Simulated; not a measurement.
## Run report: NH3, geometry relaxation

NH3, computed with RKS PBE0-D4/def2-TZVP.

Figures and captions count atoms from 1; the log counts them from 0 in places.

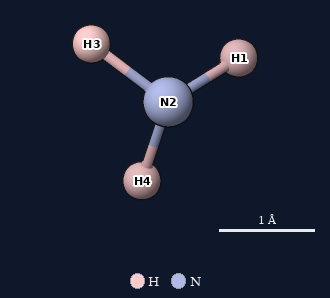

Fig. 1: The structure as given in the input (ball-and-stick view, seen at a tilt; atoms are numbered from 1 in the order of the input). Bond lengths as drawn: H–N 1.01 to 1.02 Å.

Input file:
```yaml
crystal:
  periodic: [false, false, false]
  atoms:
    - {symbol: H, position_ang: [-1.749836, 0.959444, -0.254842]}
    - {symbol: N, position_ang: [-1.353050, 1.100127, 0.676227]}
    - {symbol: H, position_ang: [-1.431507, 2.076870, 0.934594]}
    - {symbol: H, position_ang: [-1.909894, 0.565391, 1.334126]}
basis:
  gaussian: {orbitals: def2-TZVP}
hamiltonian: {xc: pbe0, dispersion: d4}
relax: {f_tol: 0.005, max_steps: 200}
```

Command:
```bash
dft run in.yaml --threads 4 --pin off --events-out ev --progress --plain --max-ram 46080MiB --backend cpu
```

What the program printed:
```
Functional definition: PBE0
  name "PBE0"
  cite "Adamo & Barone, J. Chem. Phys. 110, 6158 (1999) doi:10.1063/1.478522"
  cite "Perdew, Burke & Ernzerhof, Phys. Rev. Lett. 77, 3865 (1996) doi:10.1103/PhysRevLett.77.3865"
  parent pbe
  parameter a = 0.25
  parameter kappa = 0.804
  parameter beta = 0.06672455060314922
  exchange = (1 - a)*pbe_x(kappa = kappa, mu = beta*pi^2/3) + a*exact_x
  correlation = pbe_c(beta = beta)
287 factors; their error is unknown
mean field evaluation 1: about -1532.4627 eV, gradient 5.4e1 eV
mean field evaluation 2: about -1527.9626 eV, gradient 6.8e1 eV
mean field evaluation 4: about -1537.7946 eV, gradient 1.3e-1 eV
mean field evaluation 8: about -1537.7927 eV, gradient 2.2e-1 eV
mean field -1537.79280590 eV, -56.5128432634 hartree, gradient 3.9e-6 eV, S^2 0.000000; 0 other end points of the search recorded, 0 dependent functions left out
the calculation of the forces begins
reference -1537.79282230 eV, -56.5128438661 hartree; 5, 5 occupied and 44, 44 virtual orbitals, 287 factors
relax step   1: F+E_penalty+E_count = -1537.80192425 eV  Δ(F+E_penalty+E_count) = +0.000e0 eV  max|allowed force component| = 4.497e-1 eV/Å  Δτ_max = 0.0000 Å  (22 SCF iters, accepted)
these checks for a lower state are left out or cut short: starts, cluster_reference, orbital_swaps, neighbouring_geometries, increment
287 factors; their error is unknown
mean field evaluation 16: about -1537.7990 eV, gradient 7.9e-1 eV
mean field -1537.79850816 eV, -56.5130528177 hartree, gradient 8.6e-6 eV, S^2 0.000000; 0 other end points of the search recorded, 0 dependent functions left out
the calculation of the forces begins
reference -1537.79852449 eV, -56.5130534178 hartree; 5, 5 occupied and 44, 44 virtual orbitals, 287 factors
relax step   2: F+E_penalty+E_count = -1537.80761394 eV  Δ(F+E_penalty+E_count) = -5.690e-3 eV  max|allowed force component| = 9.619e-2 eV/Å  Δτ_max = 0.0132 Å  (25 SCF iters, accepted)
these checks for a lower state are left out or cut short: starts, cluster_reference, orbital_swaps, neighbouring_geometries, increment
287 factors; their error is unknown
mean field -1537.79922246 eV, -56.5130790675 hartree, gradient 8.6e-6 eV, S^2 0.000000; 0 other end points of the search recorded, 0 dependent functions left out
the calculation of the forces begins
reference -1537.79923873 eV, -56.5130796656 hartree; 5, 5 occupied and 44, 44 virtual orbitals, 287 factors
relax step   3: F+E_penalty+E_count = -1537.80834265 eV  Δ(F+E_penalty+E_count) = -7.287e-4 eV  max|allowed force component| = 5.585e-2 eV/Å  Δτ_max = 0.0079 Å  (25 SCF iters, accepted)
these checks for a lower state are left out or cut short: starts, cluster_reference, orbital_swaps, neighbouring_geometries, increment
287 factors; their error is unknown
mean field evaluation 32: about -1537.7993 eV, gradient 2.2e-1 eV
mean field -1537.79931081 eV, -56.5130823145 hartree, gradient 8.6e-6 eV, S^2 0.000000; 0 other end points of the search recorded, 0 dependent functions left out
the calculation of the forces begins
reference -1537.79932709 eV, -56.5130829127 hartree; 5, 5 occupied and 44, 44 virtual orbitals, 287 factors
relax step   4: F+E_penalty+E_count = -1537.80842612 eV  Δ(F+E_penalty+E_count) = -8.346e-5 eV  max|allowed force component| = 5.529e-3 eV/Å  Δτ_max = 0.0015 Å  (25 SCF iters, accepted)
these checks for a lower state are left out or cut short: starts, cluster_reference, orbital_swaps, neighbouring_geometries, increment
287 factors; their error is unknown
mean field -1537.79931147 eV, -56.5130823388 hartree, gradient 8.6e-6 eV, S^2 0.000000; 0 other end points of the search recorded, 0 dependent functions left out
the calculation of the forces begins
reference -1537.79932775 eV, -56.5130829370 hartree; 5, 5 occupied and 44, 44 virtual orbitals, 287 factors
relax step   5: F+E_penalty+E_count = -1537.80842727 eV  Δ(F+E_penalty+E_count) = -1.149e-6 eV  max|allowed force component| = 8.228e-4 eV/Å  Δτ_max = 0.0002 Å  (25 SCF iters, accepted)
```

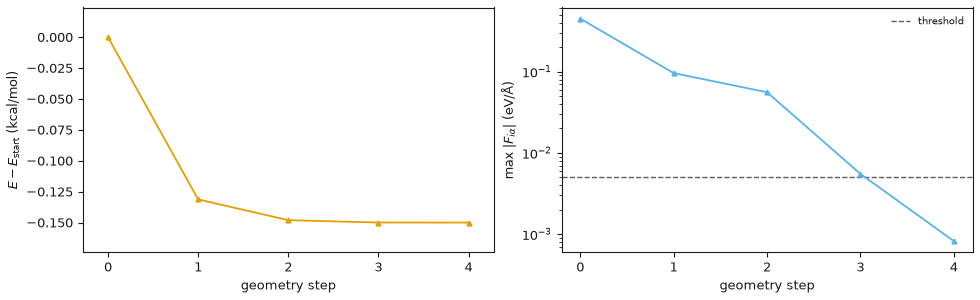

Fig. 2: Progress of the relaxation, step by step (the first geometry is step 0 here and step 1 in the log).

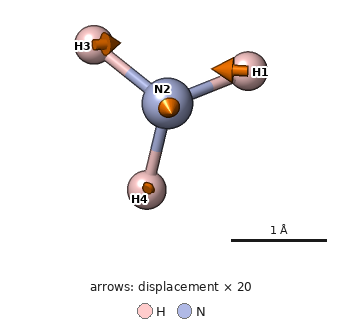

Fig. 3: The starting structure with the displacements as orange arrows, magnified 20 times (ball-and-stick view, seen on its broad side). The two geometries are laid on each other by the best rigid fit. The largest move after the best rigid fit is that of H1, 0.020 Å. Largest moves by element: H 0.020 Å, N 0.014 Å. Distances before and after: H1–N2 1.022 → 1.013 Å. Among the angles that change: H1–N2–H3 109.6° → 107.1°. After 4 geometry steps the energy has fallen by 0.15 kcal/mol. The largest force component goes from 0.45 to 0.00082 eV/Å. (Atoms are counted from 1 in the order of the input.)

```
287 factors; their error is unknown
mean field -1537.79931147 eV, -56.5130823388 hartree, gradient 8.6e-6 eV, S^2 0.000000; 1 other end points of the search recorded, 0 dependent functions left out
the calculation of the forces begins
reference -1537.79932775 eV, -56.5130829370 hartree; 5, 5 occupied and 44, 44 virtual orbitals, 287 factors
Total energy: -1537.80844354 eV, -56.5134179363 hartree
Atom 0 at    -1.751124     0.972155    -0.239604 Å, force     0.000042    -0.000419     0.000421 eV/Å
Atom 1 at    -1.341881     1.092278     0.678767 Å, force     0.000028     0.000823    -0.000584 eV/Å
Atom 2 at    -1.438657     2.070573     0.921447 Å, force     0.000097    -0.000474     0.000300 eV/Å
Atom 3 at    -1.912625     0.566826     1.329495 Å, force    -0.000167     0.000070    -0.000137 eV/Å
Dipole moment:    -0.336826     0.104066    -0.007800 e Å
```

Trajectory as extended XYZ (Å, eV, eV/Å), 5 frames, from step=1 to step=5:
```
4
Properties=species:S:1:pos:R:3:forces:R:3 step=1 energy=-1537.80192
H    -1.7498    0.9594   -0.2548    0.1195   0.2018   0.4497
N    -1.3531    1.1001    0.6762   -0.0789  -0.1856  -0.1832
H    -1.4315    2.0769    0.9346   -0.0746  -0.0768  -0.1635
H    -1.9099    0.5654    1.3341    0.0339   0.0606  -0.1030
4
Properties=species:S:1:pos:R:3:forces:R:3 step=2 energy=-1537.80761
H    -1.7500    0.9670   -0.2440    0.0057   0.0701   0.0749
N    -1.3477    1.0961    0.6772    0.0356  -0.0962  -0.0067
H    -1.4354    2.0726    0.9264   -0.0372   0.0170  -0.0537
H    -1.9111    0.5662    1.3305   -0.0041   0.0092  -0.0146
4
Properties=species:S:1:pos:R:3:forces:R:3 step=3 energy=-1537.80834
H    -1.7510    0.9733   -0.2402    0.0092  -0.0143   0.0346
N    -1.3418    1.0913    0.6794   -0.0150   0.0559  -0.0263
H    -1.4388    2.0712    0.9204    0.0060  -0.0521   0.0048
H    -1.9127    0.5660    1.3304   -0.0002   0.0106  -0.0131
4
Properties=species:S:1:pos:R:3:forces:R:3 step=4 energy=-1537.80843
H    -1.7511    0.9719   -0.2396   -0.0010   0.0024  -0.0036
N    -1.3419    1.0924    0.6787    0.0015  -0.0055   0.0039
H    -1.4386    2.0706    0.9216   -0.0009   0.0038  -0.0016
H    -1.9126    0.5669    1.3294    0.0003  -0.0007   0.0013
4
Properties=species:S:1:pos:R:3:forces:R:3 step=5 energy=-1537.80843
H    -1.7511    0.9722   -0.2396    0.0000  -0.0004   0.0004
N    -1.3419    1.0923    0.6788    0.0000   0.0008  -0.0006
H    -1.4387    2.0706    0.9214    0.0001  -0.0005   0.0003
H    -1.9126    0.5668    1.3295   -0.0002   0.0001  -0.0001
```

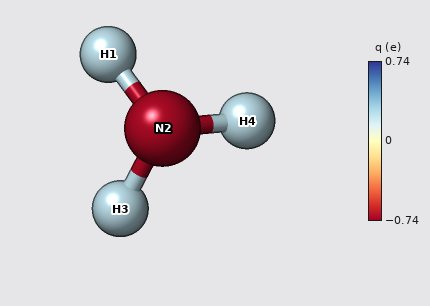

Fig. 4: Mulliken charges, as the colour of each atom (ball-and-stick view, seen at a tilt; atoms are numbered from 1 in the order of the input; Mulliken charges depend strongly on the basis). By element: H +0.23 and N −0.70 e.

Results in brief:

```tsv
quantity	value
outcome	converged
total energy	−1537.8084 eV
mean-field energy	−1537.7993 eV
dispersion energy	−0.0091 eV
SCF solution under orbital rotations	stable
largest force (length of the vector) at the end	0.001 eV/Å
dipole moment	1.69 D
hardware	4 CPU threads, shared host
wall time	0.81 s (CPU time 1.9 s)
peak memory	1.1 GiB
```

Hardware: 4 threads of AMD EPYC 7R13. The machine was shared with other jobs. The program was a development build.
